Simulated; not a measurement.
**Ga_i (6-fold void) (+1) in a 72-atom cell of AlGaN2 (P3m1)**

One charge state (+1) of a self-interstitial in AlGaN2 (P3m1), run in a cell of 72 host atoms with 1 Ga put in.

Main program and level: unnamed code; plane-wave PAW DFT, PBEsol; relaxation and single points of a defect supercell at fixed charge in a uniform background.

## Step 1: Starting point

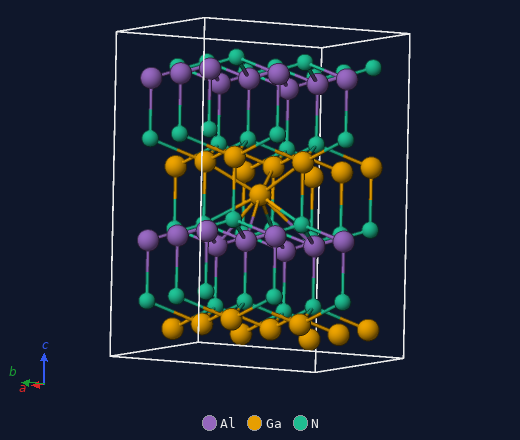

The starting structure, seen from a free direction (aluminium purple, gallium orange, nitrogen teal). Bonds to atoms that aren't drawn are left out.

The cell holds 73 atoms: 18 Al, 19 Ga and 36 N. Cell: a = 9.440 Å, b = 9.440 Å, c = 10.193 Å, α = 90.0°, β = 90.0°, γ = 120.0°. It derives from AlGaN2 (space group P3m1). Nearest the centre at fractional (0.111, 0.222, 0.152): Ga73 at 0.00 Å, N51 at 2.06 Å, N3 at 2.06 Å, N11 at 2.06 Å, Ga50 at 2.07 Å, Ga2 at 2.07 Å, Ga10 at 2.07 Å, Al5 at 2.39 Å. The cell carries charge +1.

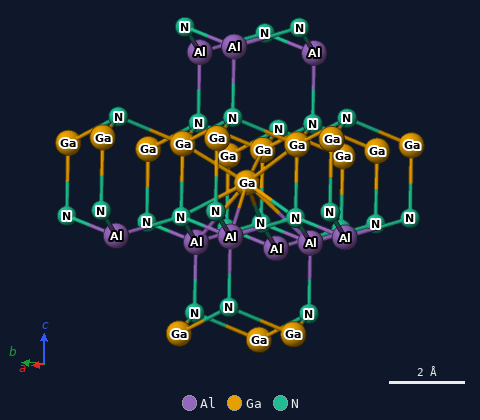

The atoms within 5 Å of the centre.

Structure file:

```xyz
73
Lattice="9.4401 0.0000 0.0000 -4.7200 8.1753 0.0000 0.0000 0.0000 10.1926" Properties=species:S:1:pos:R:3 pbc="T T T"
Al    0.0000    0.0000    5.0939
Ga    1.5733    0.9084    2.5339
N     1.5733    0.9084    0.5736
N     0.0000    0.0000    3.1959
Al    0.0000    0.0000   10.1902
Ga    1.5733    0.9084    7.6302
N     1.5733    0.9084    5.6700
N     0.0000    0.0000    8.2923
Al   -1.5733    2.7251    5.0939
Ga    0.0000    3.6335    2.5339
N     0.0000    3.6335    0.5736
N    -1.5733    2.7251    3.1959
Al   -1.5733    2.7251   10.1902
Ga    0.0000    3.6335    7.6302
N     0.0000    3.6335    5.6700
N    -1.5733    2.7251    8.2923
Al   -3.1467    5.4502    5.0939
Ga   -1.5733    6.3586    2.5339
N    -1.5733    6.3586    0.5736
N    -3.1467    5.4502    3.1959
Al   -3.1467    5.4502   10.1902
Ga   -1.5733    6.3586    7.6302
N    -1.5733    6.3586    5.6700
N    -3.1467    5.4502    8.2923
Al    3.1467    0.0000    5.0939
Ga    4.7200    0.9084    2.5339
N     4.7200    0.9084    0.5736
N     3.1467    0.0000    3.1959
Al    3.1467    0.0000   10.1902
Ga    4.7200    0.9084    7.6302
N     4.7200    0.9084    5.6700
N     3.1467    0.0000    8.2923
Al    1.5733    2.7251    5.0939
Ga    3.1467    3.6335    2.5339
N     3.1467    3.6335    0.5736
N     1.5733    2.7251    3.1959
Al    1.5733    2.7251   10.1902
Ga    3.1467    3.6335    7.6302
N     3.1467    3.6335    5.6700
N     1.5733    2.7251    8.2923
Al    0.0000    5.4502    5.0939
Ga    1.5733    6.3586    2.5339
N     1.5733    6.3586    0.5736
N     0.0000    5.4502    3.1959
Al    0.0000    5.4502   10.1902
Ga    1.5733    6.3586    7.6302
N     1.5733    6.3586    5.6700
N     0.0000    5.4502    8.2923
Al    6.2934    0.0000    5.0939
Ga    7.8667    0.9084    2.5339
N     7.8667    0.9084    0.5736
N     6.2934    0.0000    3.1959
Al    6.2934    0.0000   10.1902
Ga    7.8667    0.9084    7.6302
N     7.8667    0.9084    5.6700
N     6.2934    0.0000    8.2923
Al    4.7200    2.7251    5.0939
Ga    6.2934    3.6335    2.5339
N     6.2934    3.6335    0.5736
N     4.7200    2.7251    3.1959
Al    4.7200    2.7251   10.1902
Ga    6.2934    3.6335    7.6302
N     6.2934    3.6335    5.6700
N     4.7200    2.7251    8.2923
Al    3.1467    5.4502    5.0939
Ga    4.7200    6.3586    2.5339
N     4.7200    6.3586    0.5736
N     3.1467    5.4502    3.1959
Al    3.1467    5.4502   10.1902
Ga    4.7200    6.3586    7.6302
N     4.7200    6.3586    5.6700
N     3.1467    5.4502    8.2923
Ga    0.0000    1.8167    1.5518
```

Known beforehand: the electronic dielectric constant, (5.11, 5.11, 5.28), and the static one, (9.11, 9.11, 10.27), from a response run on this crystal (DFPT, PBEsol) at that run's own cell.

The cell's shortest repeat is 9.4 Å.

## Step 2: Relaxation, PBEsol

Random displacements of about 0.05 Å break the site symmetry at the start, so that the relaxation can reach a distorted minimum if there is one. Forces are taken at one point at (¼, ¼, ¼). The cell holds 1 electron fewer than the neutral one, with a uniform background that keeps it neutral on the whole.

qp1.relax/input.yaml reads:

```yaml
crystal:
  lattice:
    - [3.14668549, 0.0, 0.0]
    - [-1.57334275, 2.72510957, 0.0]
    - [0.0, 0.0, 5.09631801]
  atoms:
    - { symbol: Al, position: [0.0, 0.0, 0.99952902] }
    - { symbol: Ga, position: [0.66666667, 0.33333333, 0.4972043] }
    - { symbol: "N", position: [0.66666667, 0.33333333, 0.11255905] }
    - { symbol: "N", position: [0.0, 0.0, 0.62710764] }
  supercell: [3, 3, 2]
  defects:
    - { interstitial: { symbol: Ga, position: [0.111111, 0.222222, 0.152244] } }
total_charge: 1
basis:
  ecutwfc: 420
  xc_grid: 2
hamiltonian:
  xc: pbesol
kpoints:
  mp_grid: { grid: [1, 1, 1], shift: [0.25, 0.25, 0.25] }
scf:
  occupations: { method: fixed }
  max_iter: 80
output:
  forces: true
  charged_corrections: { epsilon: [5.11, 5.11, 5.28], static_epsilon: [9.11, 9.11, 10.27] }
relax:
  f_tol: 0.02
  max_steps: 80
  random_displacement: { amplitude: 0.05, seed: 457 }
checkpoint:
  write: "../qp1.relax.run"
  compress: false
  write_wavefunctions: true
  write_every: 100000
```

On the command line:

```console
$ dft run input.yaml --threads 4 --pin off --max-ram 7536MiB --backend cpu --events-out ev --progress --plain --runs-dir out
```

Numbers of over 12 decimals in the logs are rounded to 6 here.

Output:

```text
[... repeated set-up lines and file paths are left out, and long positions are rounded to six places ...]
Engine: dft, aarch64-unknown-linux-gnu
Pseudopotentials: kind: paw
Pseudopotential: Al, paw, valence charge 3, recommended cutoff 420 eV (normal), Al.paw
Pseudopotential: Ga, paw, valence charge 13, recommended cutoff 420 eV (normal), Ga.paw
Pseudopotential: N, paw, valence charge 5, recommended cutoff 420 eV (normal), N.paw
Functional definition: PBEsol
  exchange = pbesol_x
  correlation = pbesol_c
Crystal: 73 atoms, lattice volume = 786.622 Å³
Basis set: ecut = 420 eV, 15335 PW (Γ), exchange–correlation on 128×128×144 points (8 copies of the dense FFT grid, shifted against one another)
Bands: 313, of which v1, the nominal top of the filled ones, is band 240 counted from 1 (239 counted from 0)
Symmetry: 1 space group operations
k-points: 1
Non-local potential: Al, projectors of the file, l = 0: 2, l = 1: 2, l = 2: 1
Non-local potential: Ga, projectors of the file, l = 0: 2, l = 1: 2, l = 2: 3, l = 3: 1
Non-local potential: N, projectors of the file, l = 0: 2, l = 1: 2, l = 2: 1
PAW form: soft (Blöchl's): semilocal exchange-correlation on the pseudo side does not see the compensation charge
PAW frozen core: Al, regenerated for the run's functional, and the local potential with it (the file was generated under x = pbe(κ = 0.804, μ = 0.219515), c = pbe(β = 0.066725))
PAW frozen core: Ga, regenerated for the run's functional, and the local potential with it (the file was generated under x = pbe(κ = 0.804, μ = 0.219515), c = pbe(β = 0.066725))
PAW frozen core: N, regenerated for the run's functional, and the local potential with it (the file was generated under x = pbe(κ = 0.804, μ = 0.219515), c = pbe(β = 0.066725))
PAW one-centre angular grid: Al, 110 points (default); XC on 64 Gauss nodes
PAW one-centre angular grid: Ga, 590 points (default); XC on 64 Gauss nodes
PAW one-centre angular grid: N, 110 points (default); XC on 64 Gauss nodes
Initial density: superposition of atomic densities (neutral atoms scaled as one to the charged cell's electrons: chi_scale 0, normalization atom), corrected by the library's trained network
Initial wavefunctions: pseudopotential atomic-orbital guess
Functional: x = pbesol(κ = 0.804, μ = 0.123457), c = pbesol(β = 0.046)
SCF iter   1: F=—  HF=-94261.501235 eV  |F-HF|=—  |Δ(HF+E_count)|=         —  Δρ=1.35e-2  dr2=2.13e0  ethr=1.77e-3  ⟨swp⟩=5.0  Hψ=1035  notcnv=0  defer=71
preconditioner: auto → Resta (q_TF=auto, 2.513 Å⁻¹)  ε∞=4.4  [insulator: Δε(μ)=2.052 eV  Ē_g=15.797 eV  n_scr=212 (ndim 8)  ℏωp=29.0 eV  f_vac=0.000  ε∞_Penn≈4.4]
SCF iter   2: F=—  HF=-94260.952959 eV  |F-HF|=—  |Δ(HF+E_count)|=   5.48e-1  Δρ=4.02e-3  dr2=1.72e-1  ethr=4.43e-4  ⟨swp⟩=2.0  Hψ=410  notcnv=0  defer=71
SCF iter   3: F=—  HF=-94260.898057 eV  |F-HF|=—  |Δ(HF+E_count)|=   5.49e-2  Δρ=1.94e-3  dr2=4.66e-2  ethr=3.58e-5  ⟨swp⟩=3.0  Hψ=487  notcnv=0  defer=71
SCF iter   4: F=—  HF=-94260.885303 eV  |F-HF|=—  |Δ(HF+E_count)|=   1.28e-2  Δρ=7.58e-4  dr2=4.66e-3  ethr=9.70e-6  ⟨swp⟩=3.0  Hψ=487  notcnv=0  defer=71
SCF iter   5: F=—  HF=-94260.883939 eV  |F-HF|=—  |Δ(HF+E_count)|=   1.36e-3  Δρ=2.58e-4  dr2=7.01e-4  ethr=9.70e-7  ⟨swp⟩=2.0  Hψ=561  notcnv=0  defer=71
SCF iter   6: F=—  HF=-94260.883656 eV  |F-HF|=—  |Δ(HF+E_count)|=   2.83e-4  Δρ=9.54e-5  dr2=9.13e-5  ethr=1.46e-7  ⟨swp⟩=2.0  Hψ=484  notcnv=0  defer=71
SCF iter   7: F=—  HF=-94260.883639 eV  |F-HF|=—  |Δ(HF+E_count)|=   1.68e-5  Δρ=4.57e-5  dr2=1.59e-5  ethr=1.90e-8  ⟨swp⟩=2.0  Hψ=484  notcnv=0  defer=71
SCF iter   8: F=-94260.883638 eV  HF=-94260.883638 eV  |F-HF|=8.62e-7  |Δ(HF+E_count)|=   3.98e-7  Δρ=1.49e-5  dr2=1.81e-6  ethr=2.08e-9  ⟨swp⟩=4.0  Hψ=1036  notcnv=0
SCF 1 converged in 8 iterations: F = -94260.883638 eV  dr2 = 1.81e-6
  greatest PAW one-centre occupation: 0.997 electrons in one spin orbital (limit 2), on the Ga atom at site 72 (counted from 0), in its partial waves of l = 2
relax step   1: F+E_penalty+E_count = -94260.88363750 eV  Δ(F+E_penalty+E_count) = +0.000e0 eV  max|allowed force component| = 4.329e0 eV/Å  Δτ_max = 0.0000 Å  (8 SCF iters, dr2 threshold 1.00e-5 eV, accepted)
[... the SCF cycles and remarks between the steps are left out from here to the last step ...]
relax step   2: F+E_penalty+E_count = -94264.14089633 eV  Δ(F+E_penalty+E_count) = -3.257e0 eV  max|allowed force component| = 1.879e0 eV/Å  Δτ_max = 0.1133 Å  (7 SCF iters, dr2 threshold 1.00e-4 eV, accepted)
relax step   3: F+E_penalty+E_count = -94265.56447661 eV  Δ(F+E_penalty+E_count) = -1.424e0 eV  max|allowed force component| = 1.831e0 eV/Å  Δτ_max = 0.2000 Å  (7 SCF iters, dr2 threshold 1.00e-4 eV, accepted)
relax step   4: F+E_penalty+E_count = -94265.69417228 eV  Δ(F+E_penalty+E_count) = -1.297e-1 eV  max|allowed force component| = 1.217e0 eV/Å  Δτ_max = 0.2000 Å  (7 SCF iters, dr2 threshold 1.00e-4 eV, accepted)
relax step   5: F+E_penalty+E_count = -94265.88288731 eV  Δ(F+E_penalty+E_count) = -1.887e-1 eV  max|allowed force component| = 4.342e-1 eV/Å  Δτ_max = 0.2000 Å  (7 SCF iters, dr2 threshold 1.00e-4 eV, accepted)
relax step   6: F+E_penalty+E_count = -94265.92870508 eV  Δ(F+E_penalty+E_count) = -4.582e-2 eV  max|allowed force component| = 3.260e-1 eV/Å  Δτ_max = 0.1169 Å  (6 SCF iters, dr2 threshold 2.40e-5 eV, accepted)
relax step   7: F+E_penalty+E_count = -94265.96223164 eV  Δ(F+E_penalty+E_count) = -3.353e-2 eV  max|allowed force component| = 1.204e-1 eV/Å  Δτ_max = 0.0428 Å  (6 SCF iters, dr2 threshold 1.35e-5 eV, accepted)
relax step   8: F+E_penalty+E_count = -94265.96515699 eV  Δ(F+E_penalty+E_count) = -2.925e-3 eV  max|allowed force component| = 5.624e-2 eV/Å  Δτ_max = 0.0131 Å  (6 SCF iters, dr2 threshold 1.98e-6 eV, accepted)
relax step   9: F+E_penalty+E_count = -94265.96557709 eV  Δ(F+E_penalty+E_count) = -4.201e-4 eV  max|allowed force component| = 4.773e-2 eV/Å  Δτ_max = 0.0107 Å  (6 SCF iters, dr2 threshold 4.32e-7 eV, accepted)
relax step  10: F+E_penalty+E_count = -94265.96606889 eV  Δ(F+E_penalty+E_count) = -4.918e-4 eV  max|allowed force component| = 2.135e-2 eV/Å  Δτ_max = 0.0084 Å  (6 SCF iters, dr2 threshold 4.97e-7 eV, accepted)
SCF iter   1: F=—  HF=-94265.965758 eV  |F-HF|=—  |Δ(HF+E_count)|=         —  Δρ=2.65e-4  dr2=3.32e-4  ethr=7.02e-7  ⟨swp⟩=4.0  Hψ=628  notcnv=0  defer=71
SCF iter   2: F=—  HF=-94265.965682 eV  |F-HF|=—  |Δ(HF+E_count)|=   7.59e-5  Δρ=1.40e-4  dr2=9.84e-5  ethr=6.91e-8  ⟨swp⟩=1.0  Hψ=321  notcnv=0  defer=68
SCF iter   3: F=—  HF=-94265.966332 eV  |F-HF|=—  |Δ(HF+E_count)|=   6.49e-4  Δρ=3.19e-5  dr2=8.41e-6  ethr=2.05e-8  ⟨swp⟩=2.0  Hψ=466  notcnv=0  defer=68
SCF iter   4: F=—  HF=-94265.966330 eV  |F-HF|=—  |Δ(HF+E_count)|=   1.72e-6  Δρ=1.09e-5  dr2=7.28e-7  ethr=1.75e-9  ⟨swp⟩=2.0  Hψ=485  notcnv=0  defer=68
SCF iter   5: F=-94265.966330 eV  HF=-94265.966330 eV  |F-HF|=4.16e-8  |Δ(HF+E_count)|=   9.36e-8  Δρ=2.98e-6  dr2=6.27e-8  ethr=2.08e-11  ⟨swp⟩=4.0  Hψ=1018  notcnv=0
SCF 11 converged in 5 iterations: F = -94265.966330 eV  dr2 = 6.27e-8
relax step  11: F+E_penalty+E_count = -94265.96632985 eV  Δ(F+E_penalty+E_count) = -2.610e-4 eV  max|allowed force component| = 5.554e-3 eV/Å  Δτ_max = 0.0034 Å  (5 SCF iters, accepted)
NSCF: frozen V_eff on 1 k-points
the band table was solved once a step of the walk had ended and its energy, with any forces and stress, was formed, with the checks that follow a solve (1366 applications of the Hamiltonian). They found nothing against the state; [...]
SCF converged after 5 iterations
Free energy (F): -94265.966330 eV
Harris-Foulkes:  -94265.966330 eV  (|F-HF|=4.16e-8)
Internal energy: -94265.966330 eV  (E = F + TS)
E sigma→0 (E₀):  -94265.966330 eV
Fermi energy:    10.515083 eV
--- Per-component energies (eV) ---
  E_band       = 67.724020
  E_kinetic    = 7421.626381
  E_local      = -47956.404056  (includes V_loc(G=0)·N_el)
  E_nonlocal   = 9986.129043
  E_hartree    = 21853.258085
  E_xc         = -4181.766624
  E_vxc        = -4404.950703  (∫ρ·V_xc dr)
  E_paw        = -49708.703066  (= ΣΔE_a)
  E_vpaw       = -8685.195046  (= ΣTr[D̂ρ^β])
  E_aug_tail   = 0.001933  (compensation charges beyond the density's cutoff)
  E_ewald      = -31697.860665
  E_core_change = 17.752639  (= ΣΔE_core)
  E_smearing   = -0.000000  (= −TS)
  E_closure    = 0.000000  (closes the sum)
  E_deformation_potential = 17.999732  (in the stress; not in F)
  Σ components = -94265.966330   (vs F -94265.966330, Δ=0.00e0)
--- Forces (eV/Å), atoms counted from 1 ---
  atom   1  Al     0.00041101     0.00029666     0.00060393
  atom   2  Ga    -0.00148619     0.00020936    -0.00110067
  atom   3  N     -0.00129330     0.00047352    -0.00125557
  [... 1 atom left out ...]
  atom   5  Al    -0.00171566     0.00206017     0.00142319
  [... 4 atoms left out ...]
  atom  10  Ga    -0.00287133     0.00319907     0.00555338
  atom  11  N      0.00076156    -0.00280453     0.00407350
  [... 1 atom left out ...]
  atom  13  Al     0.00030127    -0.00283630     0.00126898
  [... 23 atoms left out ...]
  atom  37  Al     0.00006673    -0.00202004    -0.00045895
  [... 12 atoms left out ...]
  atom  50  Ga    -0.00001531     0.00109506    -0.00489440
  atom  51  N     -0.00103230    -0.00314231    -0.00225375
  [... 21 atoms left out ...]
  atom  73  Ga     0.00226489     0.00317132    -0.00112106
  max |Σ_I F_I| component: 1.47e-4 eV/Å
--- Charged-cell corrections in eV (Makov–Payne, q = +1.000 e, ε = [9.110, 9.110, 10.270]) ---
  F (periodic)     = -94265.966330  (uncorrected; the corrections below are reported, never added to it)
  E_corr1          = +0.234677  (monopole, q²α_M/2ε̄L, of the cell on which ε is isotropic)
  F Makov-Payne    = -94265.731653  (F + E_corr1; no measured alignment; for a localised charge, not one spread in a band: unchecked)
  no potential alignment in this run, which stands beside a crystal: run the host's input off dft write-host-input, and read the two finished runs by dft place-levels (neither reads a slab, a wire or a sheet, whose cell leaves a vacuum)
--- Band table (eV) ---
  k-point 0: bands = ["-6.8518", "-6.5895", "-6.5380", "-6.4946", [... 305 left out ...] "17.8878", "17.9787", "18.0256", "18.0489"]
--- Relaxed structure (11 steps of the walk, 11 accepted, 0 SCFs on fresh bases) ---
  F+E_penalty+E_count = -94265.96632985 eV   max|allowed force component| = 5.554e-3 eV/Å
  atoms:
    - { symbol: Al, position: [-0.001071, -0.003055, 0.502628] }
    - { symbol: Ga, position: [0.225950, 0.109186, 0.264153] }
    - { symbol: N, position: [0.224332, 0.120211, 0.053587] }
    [... 1 atom left out ...]
    - { symbol: Al, position: [-0.003162, -0.006950, 0.994327] }
    [... 4 atoms left out ...]
    - { symbol: Ga, position: [0.215612, 0.432727, 0.312362] }
    - { symbol: N, position: [0.220635, 0.439698, 0.001267] }
    [... 1 atom left out ...]
    - { symbol: Al, position: [-0.011786, 0.341317, 0.972589] }
    [... 23 atoms left out ...]
    - { symbol: Al, position: [0.354360, 0.341886, 0.972340] }
    [... 12 atoms left out ...]
    - { symbol: Ga, position: [0.883038, 0.108789, 0.263532] }
    - { symbol: N, position: [0.896499, 0.119343, 0.053064] }
    [... 21 atoms left out ...]
    - { symbol: Ga, position: [0.136903, 0.272842, 0.131132] }
```

Wall time 2.2 min (4 threads of Arm Neoverse V1, shared host); peak memory 1.7 GiB; 8.2 min of CPU time.

Step by step:

```tsv
step	energy less that of the first step (eV)	largest force component (eV/Å)
1	0.0000	4.3286
2	-3.2573	1.8792
3	-4.6808	1.8311
4	-4.8105	1.2174
5	-4.9992	0.4342
6	-5.0451	0.3260
7	-5.0786	0.1204
8	-5.0815	0.0562
9	-5.0819	0.0477
10	-5.0824	0.0214
11	-5.0827	0.0056
```

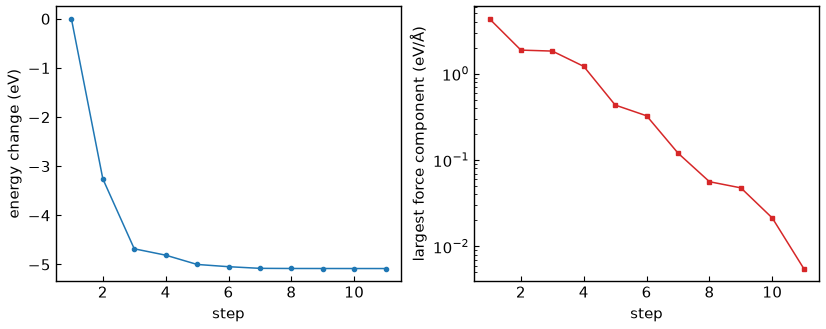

Energy and largest force along the relaxation.

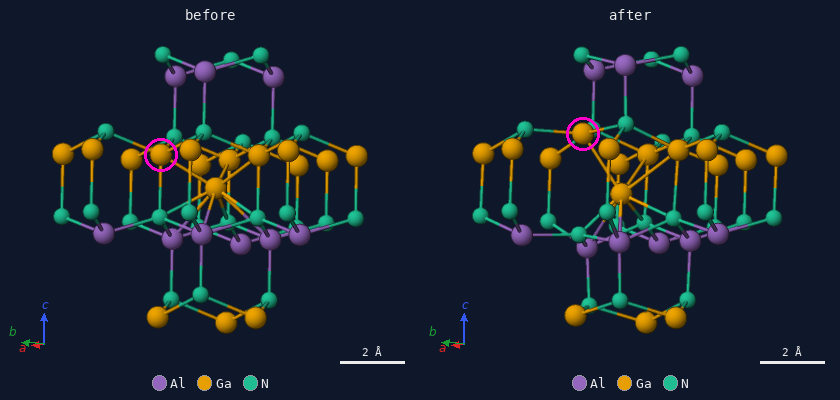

Before and after: the atoms that start within 5 Å of the centre. Ga10, which moves most, is ringed if it is among them.

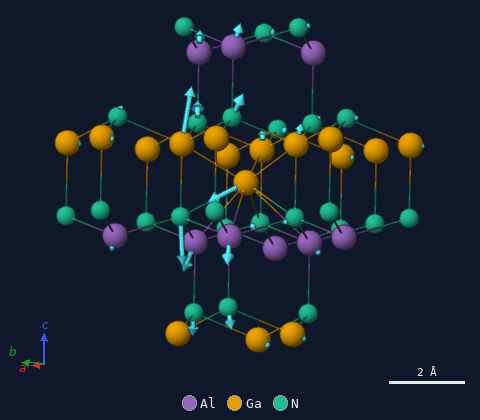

Displacements in the relaxation from the typed sites near the centre, exaggerated, the mean shift taken out; the longest in the cell stands for 0.65 Å.

The atoms that moved most (Å, from the sites as typed, ahead of the random displacement, the mean shift of all atoms taken out):

```tsv
atom	dx	dy	dz	length
Ga10	-0.010	-0.097	0.648	0.655
N11	0.005	-0.040	-0.563	0.564
Ga73	0.002	0.413	-0.217	0.466
Al37	0.156	0.069	-0.282	0.329
Al13	-0.151	0.064	-0.279	0.324
N12	-0.180	-0.058	0.236	0.303
N36	0.166	-0.047	0.234	0.291
N16	-0.069	-0.013	-0.211	0.223
```

The largest force component ends at 0.0056 eV/Å, within the tolerance of 0.02 eV/Å. The energy fell by 5.08 eV, counted from the randomly displaced start.

Neighbours of Ga73 at the end:

```tsv
atom	distance (Å)
N11	1.901
N3	2.138
N51	2.144
Ga10	2.263
Al13	2.430
Al37	2.433
Ga2	2.496
Ga50	2.500
```

(Continued in part 2 of 2.)

[Logs are printed without paths, hosts, clocks, repeated set-up lines and the standing remarks that a program may print on its own settings, such as how far it seeks lower states.]

[Hosts, paths, dates, database ids (printed as entryN), source tags and the programs' standing remarks are cut or masked in the printed files.]

[A defect's name tells the site on which it was built; relaxed atoms can leave that site.]

[For some hosts the program warned that the k-mesh of the response run may be too coarse for force constants and the static dielectric constant; such warnings are not shown here.]
